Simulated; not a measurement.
**MgB2 (P6/mmm): from the cell to its phonons**

Aim: the vibrations of MgB2 (P6/mmm), their spectra, and whether the structure is stable.

Program: an electronic-structure code. Level of theory: DFT PBEsol, scalar-relativistic, plane waves, PAW. Results are calculated unless marked as measured.

**What experiment says.**

For MgB2, hexagonal AlB2-type (crystal grown from 11B powder in Mg flux, 300 K), “Electronic structure of single-crystalline MgxAl1-xB2 probed by x-ray diffraction multipole refinements and polarization-dependent x-ray absorption spectroscopy” (2012, arxiv:1208.1684) gives, by single-crystal x-ray diffraction: lattice constant a 3.085 ± 0.001 Å; lattice constant c 3.522 ± 0.001 Å.

For MgB2, hexagonal AlB2-type (undoped polycrystal, direct reaction of elements, 1-2 micron grains), “Effect of Al doping on the optical phonon spectrum in Mg(1-x)Al(x)B(2)” (2001, arxiv:cond-mat/0106356) gives, by micro-Raman, 632.8 nm: Raman mode (E2g in-plane boron stretching (nu2), damped harmonic oscillator fit) 605 ± 10 cm⁻¹ [Peak frequency from a damped harmonic oscillator fit after modelling a large background …].

### Step 1. The structure

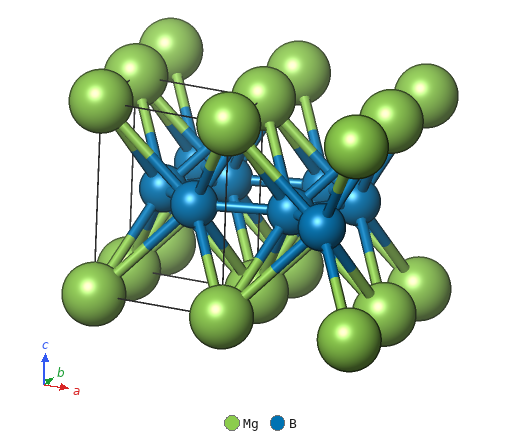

Start, viewed slightly off an axis; magnesium green, boron blue. 2×2×1 cells are drawn. Some periodic images of atoms are drawn too.

### Step 2. Bringing the structure to rest

Harmonic phonons are second derivatives at a point where the forces vanish, and they are wanted at zero stress, so atoms and cell are relaxed first.

input.yaml reads:

```yaml
crystal:
  lattice:
    - [3.085, 0.0, 0.0]
    - [-1.5425, 2.6716883707, 0.0]
    - [0.0, 0.0, 3.523]
  atoms:
    - { symbol: Mg, position: [0.0, 0.0, 0.0] }
    - { symbol: B, position: [0.3333333333, 0.6666666667, 0.5] }
    - { symbol: B, position: [0.6666666667, 0.3333333333, 0.5] }
kpoints:
  mp_grid: { grid: [15, 15, 12] }
hamiltonian:
  xc: pbesol
scf:
  occupations: { method: gaussian, width: 0.1 }
output:
  forces: true
  stress: true
  eigenvalues: true
  write_density: true
  write_potential: true
  elf: true
  volumetric_format: npy
relax:
  adjacent_minimum: "off"
  f_tol: 0.005
  max_steps: 80
  cell: { stress_tol: 0.05 }
```

Run with:

```
> dft run input.yaml --threads 4 --pin off --max-ram 7168MiB --backend cpu --events-out ev --progress --plain --runs-dir out
```

Numbers of over 12 decimals in the logs are rounded to 6 here.

The program printed:

```text
Engine: dft, aarch64-unknown-linux-gnu
Pseudopotentials: kind: paw
Pseudopotential: Mg, paw, valence charge 10, recommended cutoff 420 eV (normal), Mg.paw
Pseudopotential: B, paw, valence charge 3, recommended cutoff 420 eV (normal), B.paw
Functional definition: PBEsol
  exchange = pbesol_x
  correlation = pbesol_c
Crystal: 3 atoms, lattice volume = 29.037 Å³
Basis set: ecut = 420 eV, 563 PW (Γ), exchange–correlation on 48×48×48 points (8 copies of the dense FFT grid, shifted against one another)
Bands: 12, of which v1, the nominal top of the filled ones, is band 8 counted from 1 (7 counted from 0)
Symmetry: 24 space group operations
Space group: P6/mmm (ITA 191), of the structure as read, at distance tolerance 3.1e-5 Å
k-points: 189 of 2700
Non-local potential: Mg, projectors of the file, l = 0: 3, l = 1: 2, l = 2: 1
Non-local potential: B, projectors of the file, l = 0: 2, l = 1: 2, l = 2: 1
PAW form: soft (Blöchl's): semilocal exchange-correlation on the pseudo side does not see the compensation charge
PAW frozen core: Mg, regenerated for the run's functional, and the local potential with it (the file was generated under x = pbe(κ = 0.804, μ = 0.219515), c = pbe(β = 0.066725))
PAW frozen core: B, regenerated for the run's functional, and the local potential with it (the file was generated under x = pbe(κ = 0.804, μ = 0.219515), c = pbe(β = 0.066725))
PAW one-centre angular grid: Mg, 110 points (default); XC on 64 Gauss nodes
PAW one-centre angular grid: B, 110 points (default); XC on 64 Gauss nodes
Initial density: superposition of atomic densities (neutral atoms: chi_scale 0, normalization atom), corrected by the library's trained network
Initial wavefunctions: pseudopotential atomic-orbital guess
Functional: x = pbesol(κ = 0.804, μ = 0.123457), c = pbesol(β = 0.046)
SCF iter   1: F=—  HF=-2217.786593 eV  |F-HF|=—  |Δ(HF+E_count)|=         —  Δρ=3.94e-3  dr2=6.02e-3  ethr=1.77e-3  ⟨swp⟩=5.0  Hψ=11982  notcnv=0
preconditioner: auto → none  [metal: Δε(μ)=0.020 eV  Ē_g=11.102 eV  σ=0.100 eV  W_gap=0.11  n_scr=8 (ndim 8)  ℏωp=19.5 eV  f_vac=0.000  D(μ)=0.90/eV (n_scr^D=8)  sad-step TF]
SCF iter   2: F=—  HF=-2217.785687 eV  |F-HF|=—  |Δ(HF+E_count)|=   9.06e-4  Δρ=2.24e-3  dr2=2.13e-3  ethr=3.76e-5  ⟨swp⟩=1.7  Hψ=4089  notcnv=0
SCF iter   3: F=—  HF=-2217.785023 eV  |F-HF|=—  |Δ(HF+E_count)|=   6.64e-4  Δρ=3.42e-4  dr2=3.09e-5  ethr=1.33e-5  ⟨swp⟩=2.5  Hψ=3295  notcnv=0
SCF iter   4: F=—  HF=-2217.785028 eV  |F-HF|=—  |Δ(HF+E_count)|=   5.22e-6  Δρ=8.44e-5  dr2=2.07e-6  ethr=1.93e-7  ⟨swp⟩=2.0  Hψ=3628  notcnv=0
SCF iter   5: F=—  HF=-2217.785027 eV  |F-HF|=—  |Δ(HF+E_count)|=   9.55e-7  Δρ=1.43e-5  dr2=1.16e-7  ethr=1.29e-8  ⟨swp⟩=2.6  Hψ=3901  notcnv=0
SCF iter   6: F=-2217.785027 eV  HF=-2217.785027 eV  |F-HF|=2.70e-9  |Δ(HF+E_count)|=   3.21e-8  Δρ=3.80e-6  dr2=2.07e-9  ethr=6.25e-10  ⟨swp⟩=7.7  Hψ=11760  notcnv=0
SCF 1 converged in 6 iterations: F = -2217.785027 eV  dr2 = 2.07e-9
  greatest PAW one-centre occupation: 1.000 electrons in one spin orbital (limit 2), on the Mg atom at site 0 (counted from 0), in its partial waves of l = 0
relax step   1: F+E_penalty+E_count = -2217.78502732 eV  Δ(F+E_penalty+E_count) = +0.000e0 eV  max|allowed force component| = 1.974e-16 eV/Å  Δτ_max = 0.0000 Å  P = -3.152 GPa  Ω = 29.037 Å³  (6 SCF iters, dr2 threshold 1.00e-7 eV, accepted)
Crystal: 3 atoms, lattice volume = 28.646 Å³
Initial density: handed on by an earlier stage of this run
Initial wavefunctions: those handed on with the density
iter 1 solved again at ethr=1.15e-5 eV; its pass at ethr=3.10e-3 eV (dr2=1.84e-3 eV) is discarded
SCF iter   1: F=—  HF=-2217.791461 eV  |F-HF|=—  |Δ(HF+E_count)|=         —  Δρ=1.87e-3  dr2=1.83e-3  ethr=1.15e-5  ⟨swp⟩=2.0  Hψ=13572  notcnv=0
preconditioner: auto → none  [metal: Δε(μ)=0.018 eV  Ē_g=11.236 eV  σ=0.100 eV  W_gap=0.10  n_scr=8 (ndim 8)  ℏωp=19.6 eV  f_vac=0.000  D(μ)=0.83/eV (n_scr^D=2)]
SCF iter   2: F=—  HF=-2217.790828 eV  |F-HF|=—  |Δ(HF+E_count)|=   6.33e-4  Δρ=2.62e-4  dr2=2.99e-5  ethr=1.14e-5  ⟨swp⟩=2.0  Hψ=2848  notcnv=0
SCF iter   3: F=—  HF=-2217.790834 eV  |F-HF|=—  |Δ(HF+E_count)|=   5.81e-6  Δρ=1.16e-4  dr2=2.76e-6  ethr=1.87e-7  ⟨swp⟩=2.2  Hψ=2966  notcnv=0
SCF iter   4: F=-2217.790832 eV  HF=-2217.790832 eV  |F-HF|=2.38e-8  |Δ(HF+E_count)|=   1.10e-6  Δρ=1.55e-5  dr2=3.29e-8  ethr=1.87e-9  ⟨swp⟩=9.5  Hψ=16345  notcnv=0
SCF 2 converged in 4 iterations: F = -2217.790832 eV  dr2 = 3.29e-8
  Residual-converged pass: ⟨swp⟩=1.0  Hψ=3025  notcnv=0  max |occ|·‖R‖ = 7.0e-9 eV (tolerance 1.0e-8 eV)  dr2=3.29e-8  dr2_onsite=8.70e-8  max |Δocc| = 5.7e-11
relax step   2: F+E_penalty+E_count = -2217.79083244 eV  Δ(F+E_penalty+E_count) = -5.805e-3 eV  max|allowed force component| = 1.480e-16 eV/Å  Δτ_max = 0.0000 Å  P = -1.069 GPa  Ω = 28.646 Å³  energy of the carried Pulay correction = +4.116e-4 eV  (4 SCF iters, dr2 threshold 3.00e-7 eV, accepted)
Crystal: 3 atoms, lattice volume = 28.449 Å³
iter 1 solved again at ethr=3.06e-6 eV; its pass at ethr=3.10e-3 eV (dr2=4.89e-4 eV) is discarded
SCF iter   1: F=—  HF=-2217.791865 eV  |F-HF|=—  |Δ(HF+E_count)|=         —  Δρ=9.72e-4  dr2=4.86e-4  ethr=3.06e-6  ⟨swp⟩=2.0  Hψ=13327  notcnv=0
preconditioner: auto → none  [metal: Δε(μ)=0.020 eV  Ē_g=11.283 eV  σ=0.100 eV  W_gap=0.11  n_scr=8 (ndim 8)  ℏωp=19.7 eV  f_vac=0.000  D(μ)=0.81/eV (n_scr^D=2)]
SCF iter   2: F=—  HF=-2217.791697 eV  |F-HF|=—  |Δ(HF+E_count)|=   1.68e-4  Δρ=1.40e-4  dr2=8.02e-6  ethr=3.04e-6  ⟨swp⟩=2.0  Hψ=2848  notcnv=0
SCF iter   3: F=—  HF=-2217.791710 eV  |F-HF|=—  |Δ(HF+E_count)|=   1.29e-5  Δρ=6.32e-5  dr2=7.83e-7  ethr=1.87e-9  ⟨swp⟩=10.1  Hψ=18101  notcnv=0
SCF iter   4: F=-2217.791710 eV  HF=-2217.791710 eV  |F-HF|=2.96e-9  |Δ(HF+E_count)|=   2.89e-7  Δρ=8.89e-6  dr2=1.07e-8  ethr=1.87e-9  ⟨swp⟩=8.6  Hψ=14944  notcnv=0
SCF 3 converged in 4 iterations: F = -2217.791710 eV  dr2 = 1.07e-8
relax step   3: F+E_penalty+E_count = -2217.79170987 eV  Δ(F+E_penalty+E_count) = -8.774e-4 eV  max|allowed force component| = 1.018e-16 eV/Å  Δτ_max = 0.0000 Å  P = +0.030 GPa  Ω = 28.449 Å³  energy of the carried Pulay correction = +6.206e-4 eV  (4 SCF iters, dr2 threshold 3.00e-7 eV, accepted)
Initial wavefunctions: pseudopotential atomic-orbital guess (no wavefunctions were taken with the density)
iter 1 solved again at ethr=3.76e-8 eV; its pass at ethr=3.10e-3 eV (dr2=6.02e-6 eV) is discarded
SCF iter   1: F=—  HF=-2217.791110 eV  |F-HF|=—  |Δ(HF+E_count)|=         —  Δρ=4.76e-5  dr2=7.75e-8  ethr=3.76e-8  ⟨swp⟩=3.5  Hψ=18752  notcnv=0
preconditioner: auto → none  [metal: Δε(μ)=0.010 eV  Ē_g=11.275 eV  σ=0.100 eV  W_gap=0.06  n_scr=8 (ndim 8)  ℏωp=19.7 eV  f_vac=0.000  D(μ)=0.82/eV (n_scr^D=2)]
SCF iter   2: F=—  HF=-2217.791126 eV  |F-HF|=—  |Δ(HF+E_count)|=   1.66e-5  Δρ=2.40e-5  dr2=1.95e-8  ethr=4.84e-10  ⟨swp⟩=2.4  Hψ=3599  notcnv=0
SCF iter   3: F=—  HF=-2217.791126 eV  |F-HF|=—  |Δ(HF+E_count)|=   4.66e-8  Δρ=2.11e-6  dr2=1.68e-9  ethr=1.22e-10  ⟨swp⟩=2.3  Hψ=3018  notcnv=0
SCF iter   4: F=-2217.791126 eV  HF=-2217.791126 eV  |F-HF|=5.00e-12  |Δ(HF+E_count)|=  4.39e-10  Δρ=3.16e-7  dr2=8.17e-12  ethr=1.00e-12  ⟨swp⟩=4.7  Hψ=10573  notcnv=0
SCF 4 converged in 4 iterations: F = -2217.791126 eV  dr2 = 8.17e-12
relax step   4: F+E_penalty+E_count = -2217.79112639 eV  Δ(F+E_penalty+E_count) = +5.835e-4 eV  max|allowed force component| = 9.252e-17 eV/Å  Δτ_max = 0.0000 Å  P = +0.007 GPa  Ω = 28.449 Å³  stress off target by 1.32e-2 GPa  SCF on the basis re-selected at this cell (its energy is not comparable with the rows above)  (4 SCF iters)
basis re-selected at this cell: Δ(F+E_penalty+E_count) = +5.835e-4 eV, ΔP = -0.023 GPa vs the last step (what re-selecting the basis moved, of the pressure what is left beyond the Pulay correction that the steps carried, after the strain that the cell walked since its last selection, with what the two solves' SCF thresholds leave and, on support functions, any second-order correction that the steps lacked; it is no m [...]
SCF converged after 4 iterations
Free energy (F): -2217.791126 eV
Harris-Foulkes:  -2217.791126 eV  (|F-HF|=5.00e-12)
Internal energy: -2217.787036 eV  (E = F + TS)
E sigma→0 (E₀):  -2217.789081 eV
Entropy (-TS):   -0.004090 eV (-1.363 meV/atom)
Fermi energy:    9.385657 eV
--- Per-component energies (eV) ---
  E_band       = -288.810583
  E_kinetic    = 174.573897
  E_local      = -1512.002844  (includes V_loc(G=0)·N_el)
  E_nonlocal   = 118.787077
  E_hartree    = 537.825197
  E_xc         = -93.894860
  E_vxc        = -115.068989  (∫ρ·V_xc dr)
  E_paw        = -431.443902  (= ΣΔE_a)
  E_vpaw       = -30.750116  (= ΣTr[D̂ρ^β])
  E_aug_tail   = -0.000012  (compensation charges beyond the density's cutoff)
  E_ewald      = -1011.719873
  E_core_change = 0.088284  (= ΣΔE_core)
  E_smearing   = -0.004090  (= −TS)
  E_closure    = -0.000000  (closes the sum)
  Σ components = -2217.791126   (vs F -2217.791126, Δ=0.00e0)
--- Forces (eV/Å), atoms counted from 1 ---
  atom   1  Mg    -0.00000000     0.00000000     0.00000000
  atom   2  B      0.00000000     0.00000000     0.00000000
  atom   3  B      0.00000000    -0.00000000     0.00000000
  max |Σ_I F_I| component: 3.70e-17 eV/Å
--- Stress (GPa, compression-positive) ---
        0.013153      -0.000000       0.000000
       -0.000000       0.013153       0.000000
        0.000000       0.000000      -0.004608
  P = ⅓ Tr σ = 0.0072 GPa (0.072 kbar)
--- Band table (eV; the first three rows and the last of 189) ---
  k-point 0: bands = [... 4 lower, -3.1324, 6.3978, 9.7927, 9.7927, 11.0266, 15.7785, 15.7785, 17.7510]
  k-point 1: bands = [... 4 lower, -3.0709, 5.9065, 9.8166, 9.8166, 11.6596, 15.7985, 15.7985, 17.7312]
  k-point 2: bands = [... 4 lower, -2.8913, 4.8817, 9.8824, 9.8824, 13.1077, 15.8539, 15.8539, 17.6782]
  k-point 188: bands = [... 4 lower, 3.0265, 3.0265, 4.1184, 7.3487, 7.3487, 13.0034, 21.1329, 21.5271]
--- Relaxed structure (3 steps of the walk, 3 accepted, 1 SCFs on fresh bases) ---
  F+E_penalty+E_count = -2217.79112639 eV   max|allowed force component| = 9.252e-17 eV/Å   (the final SCF, on the basis selected at the relaxed cell)
  cell:  # Å, volume = 28.4495 Å³
    - [3.061691, 0.0, 0.0]
    - [-1.530846, 2.651502, 0.0]
    - [0.0, 0.0, 3.504456]
  atoms:
    - { symbol: Mg, position: [0, 0, 0.0] }
    - { symbol: B, position: [0.333333, 0.666667, 0.500000] }
    - { symbol: B, position: [0.666667, 0.333333, 0.500000] }
```

The job ended after 3.8 s (4 threads of Arm Neoverse V2, shared host; peak memory 0.36 GiB; 14 s of CPU time).

The steps of the relaxation:

```csv
step,energy less that of the first step (eV),largest force component (eV/Å),pressure (GPa),volume (Å³)
1,0.0000,0.0000,-3.15,29.04
2,-0.0058,0.0000,-1.07,28.65
3,-0.0067,0.0000,0.03,28.45
4*,-0.0061,0.0000,0.01,28.45
```

Relaxation steps marked * repeat the geometry before them on a plane-wave basis chosen anew for their cell, so energy and pressure can jump there.

The run keeps the 24 symmetry operations that it works with, so distortions that break them were not tested.

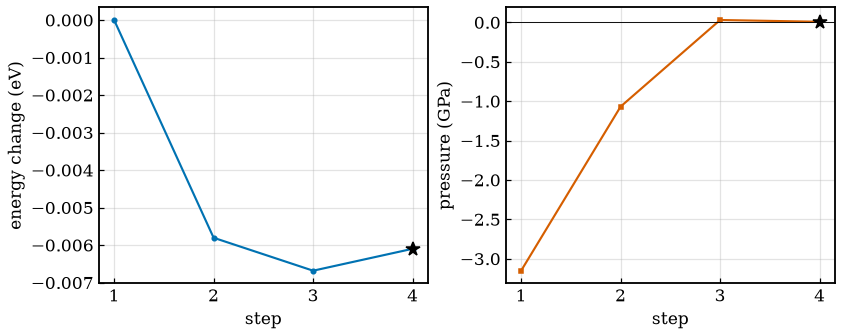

Energy and pressure along the relaxation. Stars mark steps on a basis chosen anew.

```csv
"conventional cell, symmetrised",before,after,change
a (Å),3.085,3.062,-0.8 %
b (Å),3.085,3.062,-0.8 %
c (Å),3.523,3.504,-0.5 %
volume (Å³/atom),9.68,9.48,-2.0 %
```

The relaxed structure:

```
Mg B
1.0
     3.06169    0.00000    0.00000
    -1.53085    2.65150    0.00000
     0.00000    0.00000    3.50446
Mg B
1 2
Direct
  0.00000 0.00000 0.00000
  0.33333 0.66667 0.50000
  0.66667 0.33333 0.50000
```

This step gave:

```yaml
pressure: 0.007233 GPa
volume_per_atom: 9.483 Å³
gap_on_the_k_mesh: 0 eV
```

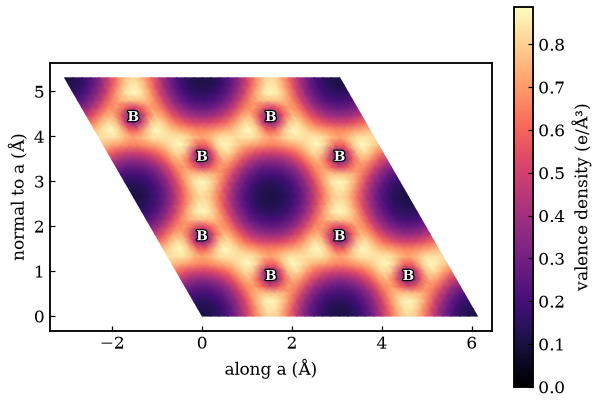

Valence density in the ab plane at fractional z = 0.500, with atoms of B within 0.2 Å of it. It is the smooth field of the valence electrons, not physical close to the nuclei.

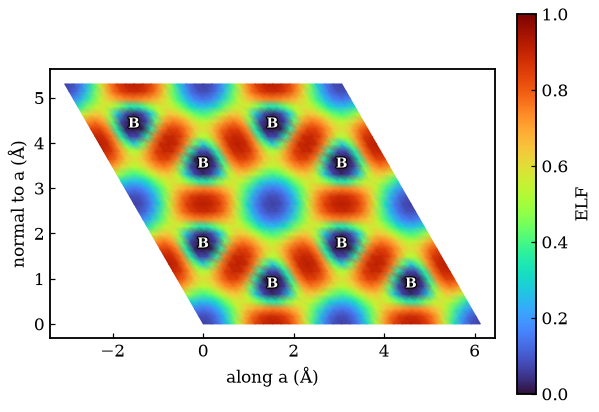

ELF in the ab plane at fractional z = 0.500, with atoms of B within 0.2 Å of it. It is the smooth field of the valence electrons, not physical close to the nuclei.

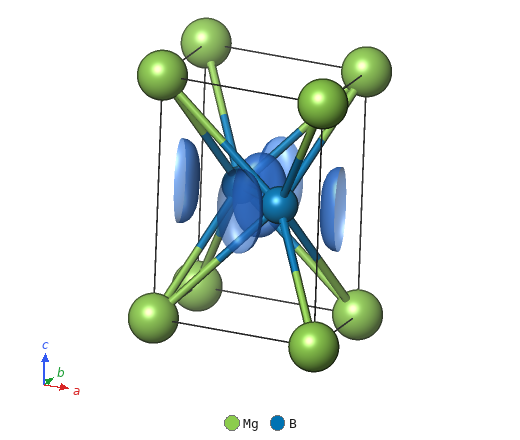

Surface of ELF = 0.83.

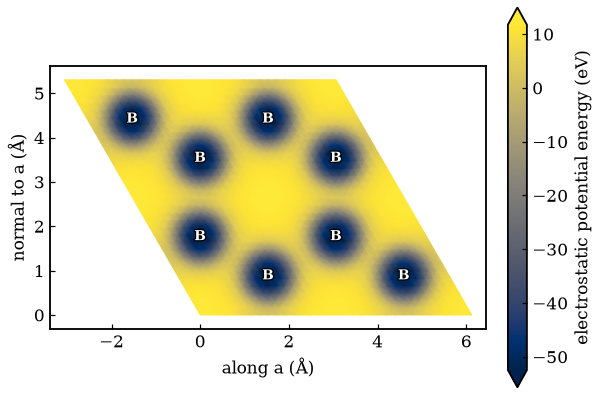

Electrostatic potential energy in the ab plane at fractional z = 0.500, with atoms of B within 0.2 Å of it. With pseudopotentials it is smooth inside the atoms' cores, unlike the true potential.

In this step the volume went from 9.68 to 9.48 Å³/atom.

### Step 3. Relaxing to small forces for the phonons

Phonons need a cell at rest on their own settings, so the relaxation is repeated with tight tolerances on forces and stress on the k mesh and occupations of the first response run.

input.yaml reads:

```yaml
crystal:
  lattice:
    - [3.0616910665, 0.0, 0.0]
    - [-1.5308455332, 2.6515022421, 0.0]
    - [0.0, 0.0, 3.5044561835]
  atoms:
    - { symbol: Mg, position: [0.0, 0.0, 0.0] }
    - { symbol: B, position: [0.3333333333, 0.6666666667, 0.5] }
    - { symbol: B, position: [0.6666666667, 0.3333333333, 0.5] }
kpoints:
  mp_grid: { grid: [15, 15, 12] }
hamiltonian:
  xc: pbesol
scf:
  occupations: { method: methfessel_paxton, width: 0.15 }
output:
  forces: true
  stress: true
  eigenvalues: true
relax:
  adjacent_minimum: "off"
  f_tol: 0.001
  max_steps: 60
  cell: { stress_tol: 0.01 }
```

The program printed:

```text
[...]
Crystal: 3 atoms, lattice volume = 28.449 Å³
Basis set: ecut = 420 eV, 563 PW (Γ), exchange–correlation on 48×48×48 points (8 copies of the dense FFT grid, shifted against one another)
Bands: 12, of which v1, the nominal top of the filled ones, is band 8 counted from 1 (7 counted from 0)
Symmetry: 24 space group operations
[...]
k-points: 189 of 2700
[...]
--- Relaxed structure (2 steps of the walk, 2 accepted, 1 SCFs on fresh bases) ---
[...]
cell:  # Å, volume = 28.4506 Å³
    - [3.061631, -2.8866962394897837e-11, 0.0]
    - [-1.530815, 2.651450, 0.0]
    - [0.0, 0.0, 3.504739]
  atoms:
    - { symbol: Mg, position: [0, 0, 0.0] }
    - { symbol: B, position: [0.333333, 0.666667, 0.500000] }
    - { symbol: B, position: [0.666667, 0.333333, 0.500000] }
[key lines of the parts left out:]
SCF converged after 5 iterations
Free energy (F): -2217.789303 eV
Fermi energy:    9.385490 eV
P = ⅓ Tr σ = -0.0003 GPa (-0.003 kbar)
```

Wall time 2.5 s (4 threads); peak memory 0.36 GiB.

Little changed from the start: no atom moved by 0.005 Å and no cell edge by 0.1 %.

Numbers from this step:

```
pressure        : -2.82e-4 GPa
volume per atom : 9.484 Å³
```

The forces vanish by symmetry and the pressure is 0.000 GPa, within the tolerances set. The cell now holds 9.48 Å³/atom.

[end of part 1 of 2]

[Logs are printed without paths, hosts, clocks, repeated set-up lines and the standing remarks that a program may print on its own settings, such as how far it seeks lower states.]

[Hosts, paths, dates, database ids (printed as entryN), source tags and the programs' standing remarks are cut or masked in the printed files.]
